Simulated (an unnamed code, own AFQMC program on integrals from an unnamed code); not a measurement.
# SbH3+ (doublet): AFQMC on the coupled-cluster ladder at scale of all distances = 2.402, def2-SVP, part 2 of 2

unnamed code, Gaussian basis, and an in-house AFQMC program on its integrals; all values are calculated; def2-SVP, frozen cores. The steps go on from the part before.

## (11) Phaseless AFQMC, single-determinant trial on UHF

It reads the integrals that the CCSD(T) run on this determinant wrote.

Launch:

```bash
$ afqmc ham --method phaseless --trial hf --walkers 120 --populations 1 --least-time 40 --time-step 0.005 --steps-per-block 20 --equilibration-blocks 160 --max-blocks 600 --target-error 0.0019200000000000003 --factor-cut 1e-05 --start spin_pure --seed 1628 --taylor-order 6
```

What it wrote:

```text
orbitals 32  electrons 4 3  factors 171 of 490
reference energy -240.45652691 Eh
CCSD correlation -0.05000160 Eh in 34 cycles, weight of the determinant in the CISD state 0.9537
energy of the start -240.457686 Eh
 block  time / (1/Eh)  mean weight  energy / Eh
     1     0.100  1.0005  -240.463521
     2     0.200  1.0004  -240.467949
     3     0.300  0.9996  -240.473095
     4     0.400  1.0004  -240.476975
     5     0.500  1.0007  -240.480564
     6     0.600  1.0007  -240.482747
     7     0.700  1.0000  -240.485288
     8     0.800  1.0000  -240.488271
     9     0.900  0.9998  -240.487702
    10     1.000  1.0005  -240.490167
    15     1.500  0.9994  -240.503523
    29     2.900  0.9993  -240.504026
    43     4.300  0.9999  -240.507278
    57     5.700  1.0000  -240.505223
    71     7.100  1.0000  -240.496066
    85     8.500  1.0012  -240.508487
    99     9.900  0.9997  -240.512432
   113    11.300  1.0000  -240.509775
   127    12.700  0.9998  -240.505433
   141    14.100  0.9999  -240.502090
   155    15.500  1.0013  -240.512744
   169    16.900  1.0008  -240.514790
   183    18.300  0.9994  -240.501400
   197    19.700  1.0012  -240.505075
   211    21.100  0.9998  -240.506622
   225    22.500  1.0001  -240.510388
   239    23.900  0.9990  -240.501308
   253    25.300  0.9956  -240.499696
   267    26.700  1.0001  -240.518003
   281    28.100  1.0005  -240.508261
   295    29.500  0.9998  -240.512197
   309    30.900  1.0005  -240.503985
   323    32.300  1.0002  -240.502496
   337    33.700  0.9986  -240.496900
   351    35.100  1.0008  -240.505864
   365    36.500  0.9999  -240.503565
   379    37.900  1.0009  -240.514382
   393    39.300  0.9986  -240.506855
   407    40.700  0.9993  -240.504245
   421    42.100  1.0011  -240.510695
   435    43.500  1.0011  -240.506957
   449    44.900  1.0005  -240.507766
   463    46.300  0.9994  -240.511120
   477    47.700  1.0001  -240.516230
   491    49.100  0.9998  -240.501076
   505    50.500  1.0001  -240.509301
   519    51.900  0.9994  -240.506806
   533    53.300  1.0005  -240.507460
   547    54.700  1.0020  -240.510933
blocks merged  error / Eh  count
     1  0.000268  400
     2  0.000356  200
     4  0.000470  100
     8  0.000580  50
    16  0.000736  25
    32  0.000788  12
energy -240.507423 +/- 0.000736 Eh
```

Energy -6544.5404 ± 0.0200 eV. The run doesn't count as converged. Caveats: constraint bias not in the error; error not settled.

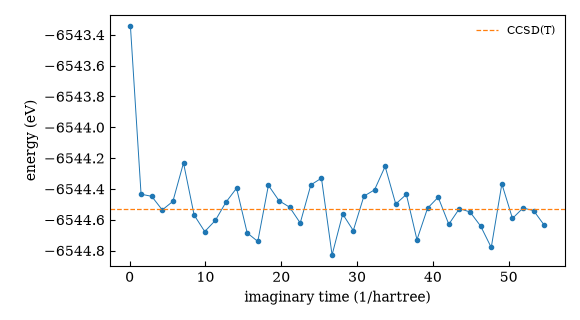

Block energies along the walk.

## (12) Free-projection AFQMC, CISD trial on UHF (settings varied)

It reads the integrals that the CCSD(T) run on this determinant wrote.

Launch:

```bash
$ afqmc ham --method free --trial cisd --walkers 200 --time-step 0.08 --max-blocks 30 --target-error 0.00128 --factor-cut 1e-05 --seed 5421 --times 0.0,0.48,0.96,2.0,3.04,4.0 --taylor-order 4
```

What it wrote:

```text
orbitals 32  electrons 4 3  factors 171 of 490
reference energy -240.45652691 Eh
CCSD correlation -0.05000160 Eh in 34 cycles, weight of the determinant in the CISD state 0.9537
repeat  energy at the last time / Eh  error
    10  -240.507245  0.000042
    20  -240.507318  0.000039
    30  -240.507310  0.000030
time / (1/Eh)  energy / Eh  error  mean overlap
  0.00  -240.506530  0.000004  1.0492
  0.48  -240.507017  0.000016  1.0376
  0.96  -240.507154  0.000019  1.0424
  2.00  -240.507275  0.000025  1.0233
  3.04  -240.507290  0.000021  1.0255
  4.00  -240.507310  0.000030  1.0203
energy -240.507310 +/- 0.000030 Eh
```

Energy -6544.5373 ± 0.0008 eV. Caveats: remainder of the start not in the error; start is not spin pure.

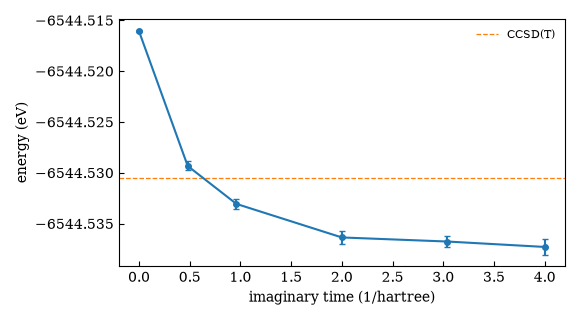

Energy against projection time, with error bars.

## (13) Phaseless AFQMC, single-determinant trial on UHF (settings varied)

It reads the integrals that the CCSD(T) run on this determinant wrote.

Launch:

```bash
$ afqmc ham --method phaseless --trial hf --walkers 80 --populations 1 --least-time 40 --time-step 0.01 --steps-per-block 10 --equilibration-blocks 100 --max-blocks 200 --target-error 0.00128 --factor-cut 1e-05 --start spin_pure --seed 2217 --taylor-order 4
```

What it wrote:

```text
orbitals 32  electrons 4 3  factors 171 of 490
reference energy -240.45652691 Eh
CCSD correlation -0.05000160 Eh in 34 cycles, weight of the determinant in the CISD state 0.9537
energy of the start -240.457686 Eh
 block  time / (1/Eh)  mean weight  energy / Eh
     1     0.100  1.0021  -240.463734
     2     0.200  0.9996  -240.468098
     3     0.300  1.0005  -240.471356
     4     0.400  1.0043  -240.474356
     5     0.500  0.9995  -240.476236
     6     0.600  1.0016  -240.479110
     7     0.700  0.9988  -240.479918
     8     0.800  1.0013  -240.483655
     9     0.900  1.0026  -240.487419
    10     1.000  1.0005  -240.490747
    15     1.500  1.0000  -240.494263
    22     2.200  1.0028  -240.506609
    29     2.900  1.0017  -240.507498
    36     3.600  0.9995  -240.510378
    43     4.300  1.0008  -240.515770
    50     5.000  0.9988  -240.505012
    57     5.700  1.0006  -240.501379
    64     6.400  0.9993  -240.515431
    71     7.100  1.0017  -240.516145
    78     7.800  0.9994  -240.508154
    85     8.500  0.9992  -240.513312
    92     9.200  0.9970  -240.503969
    99     9.900  1.0007  -240.510934
   106    10.600  1.0008  -240.504932
   113    11.300  1.0000  -240.503161
   120    12.000  1.0001  -240.494765
   127    12.700  1.0004  -240.498918
   134    13.400  1.0000  -240.496978
   141    14.100  1.0013  -240.508106
   148    14.800  0.9974  -240.507241
   155    15.500  1.0032  -240.513391
   162    16.200  1.0000  -240.512227
   169    16.900  1.0021  -240.510573
   176    17.600  1.0007  -240.516722
   183    18.300  1.0010  -240.515437
   190    19.000  1.0002  -240.512136
   197    19.700  0.9993  -240.507601
   204    20.400  1.0027  -240.499753
   211    21.100  1.0005  -240.505258
   218    21.800  0.9950  -240.502659
   225    22.500  1.0034  -240.501957
   232    23.200  0.9996  -240.513959
   239    23.900  0.9993  -240.505958
   246    24.600  0.9998  -240.518178
   253    25.300  1.0004  -240.522828
   260    26.000  1.0000  -240.509169
   267    26.700  1.0015  -240.510050
   274    27.400  1.0040  -240.503816
   281    28.100  1.0006  -240.509183
   288    28.800  0.9972  -240.504745
   295    29.500  1.0007  -240.500373
blocks merged  error / Eh  count
     1  0.000453  200
     2  0.000619  100
     4  0.000837  50
     8  0.001064  25
    16  0.001322  12
energy -240.506857 +/- 0.001064 Eh
```

Hardware: 1 thread of Arm Neoverse V1, shared host.

Energy -6544.5250 ± 0.0289 eV. The run doesn't count as converged. Caveats: constraint bias not in the error; error not settled. The error still grows with block length (0.0228 to 0.0360 eV), so the bar may be too small.

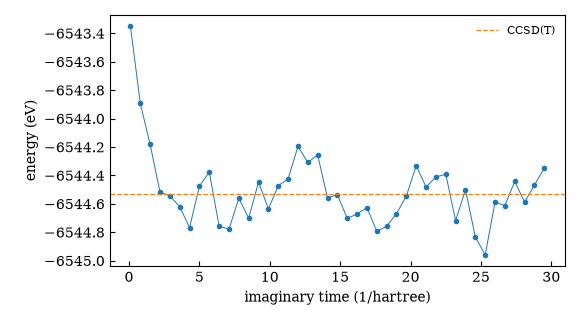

Block energies along the walk.

## (14) CCSD(T) on ROHF

in.yaml

```yaml
crystal:
  periodic: [false, false, false]
  atoms:
    - {symbol: Sb, position_ang: [0.000087, -0.000038, -0.031140]}
    - {symbol: H, position_ang: [3.812654, 0.032395, 1.264542]}
    - {symbol: H, position_ang: [-1.938294, 3.290997, 1.244509]}
    - {symbol: H, position_ang: [-1.884860, -3.318797, 1.252733]}
basis:
  gaussian: {orbitals: def2-SVP}
total_charge: 1
magnetization: {spin_polarized: false, initial_magnetization: 1}
correlation: {method: ccsd_t, electrons: outside_noble_gas, hamiltonian_folder: ham}
```

Launch:

```bash
$ dft run in.yaml --threads 1 --pin off --events-out ev --progress --plain --max-ram 1382MiB
```

What it wrote, cut to the lines that bear on the results:

```text
Functional definition: HF
  name "HF"
  cite "Fock, Z. Phys. 61, 126 (1930) doi:10.1007/BF01340294"
  parent pbe
[...]
490 factors; integrals over basis functions are off by at most 2.6e-4 eV
[...]
mean field -6535.61472603 eV, -240.1794111829 hartree, gradient 2.7e-6 eV, S^2 0.750000; 25 other end points of the search recorded, 0 dependent functions left out
[...]
determinant -6535.61472603 eV, -240.1794111829 hartree, with singles and doubles -6543.32305103 eV, -240.4626869016 hartree
determinant -6534.90134263 eV, -240.1531948263 hartree, with singles and doubles -6541.28106285 eV, -240.3876452200 hartree
determinant -6534.45270603 eV, -240.1367077355 hartree, with singles and doubles -6542.09576389 eV, -240.4175849312 hartree
determinant -6534.41954233 eV, -240.1354889921 hartree, with singles and doubles -6542.14431242 eV, -240.4193690567 hartree
[...]
determinant -6533.57824268 eV, -240.1045718001 hartree, with singles and doubles -6544.46707265 eV, -240.5047289206 hartree
determinant -6533.22737470 eV, -240.0916776396 hartree, with singles and doubles -6542.00231015 eV, -240.4141505697 hartree
[...]
unrestricted determinant -6543.15542915 eV, -240.4565269112 hartree, S^2 2.7492
9 core orbitals not correlated: weight in the atoms' cores, before any rotation towards them, 1.000 or more for the frozen orbitals, at most 0.000 for the correlated occupied ones
reference -6535.61472603 eV, -240.1794111829 hartree; 4, 3 occupied and 28, 29 virtual orbitals, 490 factors
second order -5.54481972 eV of doubles, -0.00009570 eV of singles
cycle   1  -8.84616960 eV  change   -7.7e-6 eV  update   5.7e-6
[...]
cycle  12  -8.84615799 eV  change    2.3e-6 eV  update   5.1e-6
perturbative correction -0.13643863 eV, -0.0050140273 hartree
WARN: the results are in doubt because among natural orbitals the method converges to other amplitudes
Total energy: -6544.59732265 eV, -240.5095155202 hartree
In doubt: among natural orbitals the method converges to other amplitudes
```

Wall time 19 s (1 thread of Arm Neoverse V1, shared host).

From the report: correlation -8.9826 eV; T1 0.516; largest double amplitude 0.12. Mind the lines of doubt at the end of the log.

This run also writes the integrals to the folder ham.

## (15) Phaseless AFQMC, CISD trial on ROHF

It reads the integrals that the CCSD(T) run on this determinant wrote.

Launch:

```bash
$ afqmc ham --method phaseless --trial cisd --walkers 60 --populations 1 --least-time 40 --time-step 0.005 --steps-per-block 50 --equilibration-blocks 40 --max-blocks 300 --target-error 0.00064 --factor-cut 1e-05 --start spin_pure --seed 4149 --release-times 0.24,0.51,0.99,1.62,2.4 --release-step 0.03 --release-every 4 --taylor-order 6
```

What it wrote:

```text
orbitals 32  electrons 4 3  factors 171 of 490
reference energy -240.17941118 Eh
Error: the cluster equations did not converge
```

Hardware: 1 thread of Arm Neoverse V1, shared host.

No energy. The run doesn't count as converged. Caveats: other amplitudes.

## (16) Phaseless AFQMC, single-determinant trial on ROHF

It reads the integrals that the CCSD(T) run on this determinant wrote.

Launch:

```bash
$ afqmc ham --method phaseless --trial hf --walkers 120 --populations 1 --least-time 40 --time-step 0.005 --steps-per-block 20 --equilibration-blocks 160 --max-blocks 600 --target-error 0.0019200000000000003 --factor-cut 1e-05 --start spin_pure --seed 1628 --taylor-order 6
```

What it wrote:

```text
orbitals 32  electrons 4 3  factors 171 of 490
reference energy -240.17941118 Eh
energy of the start -240.179411 Eh
 block  time / (1/Eh)  mean weight  energy / Eh
     1     0.100  1.0012  -240.194598
     2     0.200  1.0010  -240.205749
     3     0.300  1.0006  -240.217294
     4     0.400  1.0009  -240.226933
     5     0.500  1.0014  -240.235493
     6     0.600  1.0012  -240.239090
     7     0.700  0.9999  -240.247137
     8     0.800  1.0006  -240.257240
     9     0.900  0.9997  -240.262532
    10     1.000  1.0012  -240.273002
    20     2.000  0.9990  -240.332681
    39     3.900  0.9999  -240.373364
    58     5.800  0.9994  -240.324576
    77     7.700  1.0005  -240.383936
    96     9.600  0.9992  -240.439112
   115    11.500  0.9994  -240.364178
   134    13.400  0.9994  -240.418755
   153    15.300  1.0011  -240.332095
   172    17.200  0.9998  -240.415538
   191    19.100  0.9996  -240.436937
   210    21.000  1.0016  -240.492851
   229    22.900  1.0001  -240.431524
   248    24.800  0.9995  -240.398912
   267    26.700  1.0051  -240.511694
   286    28.600  0.9991  -240.368458
   305    30.500  0.9988  -240.374541
   324    32.400  1.0007  -240.397563
   343    34.300  1.0005  -240.372247
   362    36.200  1.0006  -240.408430
   381    38.100  1.0014  -240.413687
   400    40.000  1.0019  -240.394223
   419    41.900  0.9980  -240.355351
   438    43.800  0.9997  -240.339466
   457    45.700  1.0018  -240.392796
   476    47.600  1.0026  -240.508524
   495    49.500  1.0012  -240.391705
   514    51.400  1.0007  -240.415702
   533    53.300  1.0002  -240.355421
   552    55.200  0.9971  -240.381506
   571    57.100  1.0002  -240.382187
   590    59.000  0.9996  -240.369691
   609    60.900  0.9999  -240.357792
   628    62.800  0.9998  -240.335845
   647    64.700  1.0025  -240.366092
   666    66.600  1.0004  -240.338804
   685    68.500  1.0011  -240.322635
   704    70.400  0.9999  -240.343025
   723    72.300  1.0001  -240.321891
   742    74.200  1.0010  -240.329171
blocks merged  error / Eh  count
     1  0.002040  600
     2  0.002773  300
     4  0.003768  150
     8  0.005138  75
    16  0.006774  37
    32  0.009030  18
    64  0.012617  9
energy -240.386388 +/- 0.009030 Eh
```

Energy -6541.2469 ± 0.2457 eV. The run doesn't count as converged. Caveats: constraint bias not in the error; error not settled; halves of the run differ; error above the target; other amplitudes. The error still grows with block length (0.1843 to 0.3433 eV), so the bar may be too small.

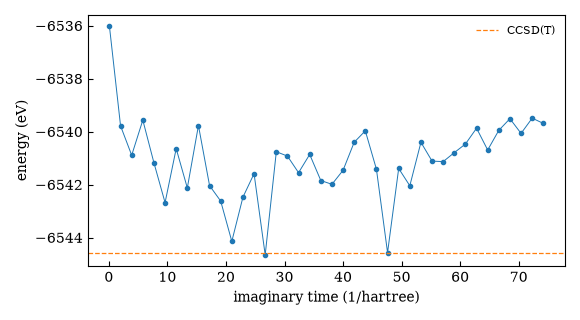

Block energies along the walk.

## (17) Phaseless AFQMC, single-determinant trial on ROHF (settings varied)

It reads the integrals that the CCSD(T) run on this determinant wrote.

Launch:

```bash
$ afqmc ham --method phaseless --trial hf --walkers 80 --populations 1 --least-time 40 --time-step 0.01 --steps-per-block 10 --equilibration-blocks 100 --max-blocks 200 --target-error 0.00128 --factor-cut 1e-05 --start spin_pure --seed 2217 --taylor-order 4
```

What it wrote:

```text
orbitals 32  electrons 4 3  factors 171 of 490
reference energy -240.17941118 Eh
energy of the start -240.179411 Eh
 block  time / (1/Eh)  mean weight  energy / Eh
     1     0.100  1.0022  -240.193769
     2     0.200  1.0008  -240.208371
     3     0.300  1.0011  -240.219248
     4     0.400  1.0041  -240.231065
     5     0.500  0.9990  -240.243558
     6     0.600  1.0018  -240.247395
     7     0.700  1.0006  -240.258295
     8     0.800  1.0021  -240.267882
     9     0.900  1.0034  -240.271070
    10     1.000  1.0016  -240.274576
    15     1.500  1.0011  -240.305214
    22     2.200  1.0056  -240.358174
    29     2.900  1.0042  -240.360532
    36     3.600  0.9985  -240.334902
    43     4.300  1.0017  -240.384650
    50     5.000  1.0000  -240.388096
    57     5.700  1.0015  -240.368537
    64     6.400  1.0001  -240.399950
    71     7.100  1.0008  -240.386065
    78     7.800  0.9959  -240.389867
    85     8.500  0.9972  -240.402058
    92     9.200  1.0011  -240.445432
    99     9.900  1.0020  -240.415777
   106    10.600  1.0018  -240.348462
   113    11.300  1.0022  -240.436510
   120    12.000  1.0039  -240.386469
   127    12.700  1.0049  -240.601471
   134    13.400  0.9919  -240.396381
   141    14.100  0.9995  -240.343861
   148    14.800  0.9995  -240.333235
   155    15.500  1.0033  -240.348306
   162    16.200  0.9974  -240.356294
   169    16.900  1.0061  -240.490974
   176    17.600  0.9970  -240.373481
   183    18.300  0.9999  -240.374924
   190    19.000  0.9970  -240.364669
   197    19.700  0.9992  -240.372815
   204    20.400  0.9972  -240.313780
   211    21.100  0.9981  -240.338371
   218    21.800  0.9980  -240.360123
   225    22.500  1.0030  -240.318835
   232    23.200  0.9963  -240.329358
   239    23.900  0.9999  -240.332745
   246    24.600  1.0017  -240.340272
   253    25.300  0.9960  -240.344374
   260    26.000  1.0041  -240.349079
   267    26.700  0.9981  -240.327936
   274    27.400  1.0005  -240.330983
   281    28.100  0.9995  -240.382110
   288    28.800  0.9996  -240.341742
   295    29.500  1.0036  -240.391214
blocks merged  error / Eh  count
     1  0.003084  200
     2  0.003880  100
     4  0.004956  50
     8  0.006292  25
    16  0.005815  12
energy -240.363704 +/- 0.006292 Eh
```

Hardware: 1 thread of Arm Neoverse V1, shared host.

Energy -6540.6296 ± 0.1712 eV. The run doesn't count as converged. Caveats: constraint bias not in the error; error not settled; halves of the run differ; error above the target; other amplitudes.

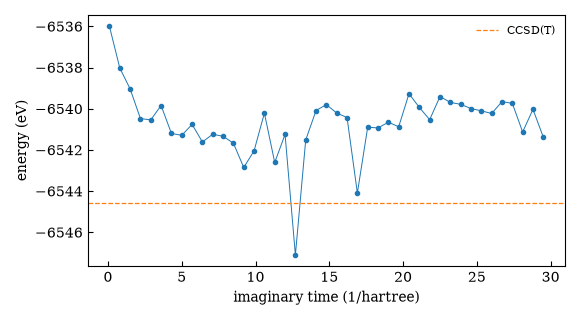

Block energies along the walk.

## (18) AFQMC on the ladder

On the UHF determinant, counted from CCSDT(Q) (a yardstick, not exact):

```
                                                    level  energy (eV)  from CCSDT(Q) (kJ/mol)  statistical error (kJ/mol)
                                                       HF   -6543.1554                  +133.6                                     
                                                      MP2   -6544.1283                   +39.7                                     
                                                     CCSD   -6544.5160                    +2.3                                     
                                                  CCSD(T)   -6544.5306                    +0.9                                     
                                                 CCSDT(Q)   -6544.5398                     0.0                                     
      Phaseless AFQMC, CISD trial, step 0.005, 60 walkers   -6544.5440                    -0.4                         0.3
Free-projection AFQMC, CISD trial, step 0.08, 200 walkers   -6544.5373                    +0.2                         0.1
```

The functionals' totals stand on their own zeros and serve differences with other points: PBE -6568.338 eV; r2SCAN -6570.878 eV; PBE0 -6568.627 eV; B3LYP -6570.776 eV; wB97M-V -6566.845 eV; B2PLYP -6560.697 eV.

## (19) What came out

The summary covers parts 1 to 2.

| quantity | value |
| --- | --- |
| CCSD(T) on UHF from CCSDT(Q) | +0.9 kJ/mol |
| Phaseless AFQMC, CISD trial on UHF from CCSDT(Q) | -0.4 ± 0.3 kJ/mol |

What this shows: On UHF the phaseless walk with the CISD trial lies -0.4 kJ/mol from CCSDT(Q), within three error bars. Error bars are statistical and leave out the constraint, the time step and what remains of the start. Sb carries a core potential, and spin-orbit coupling is left out.
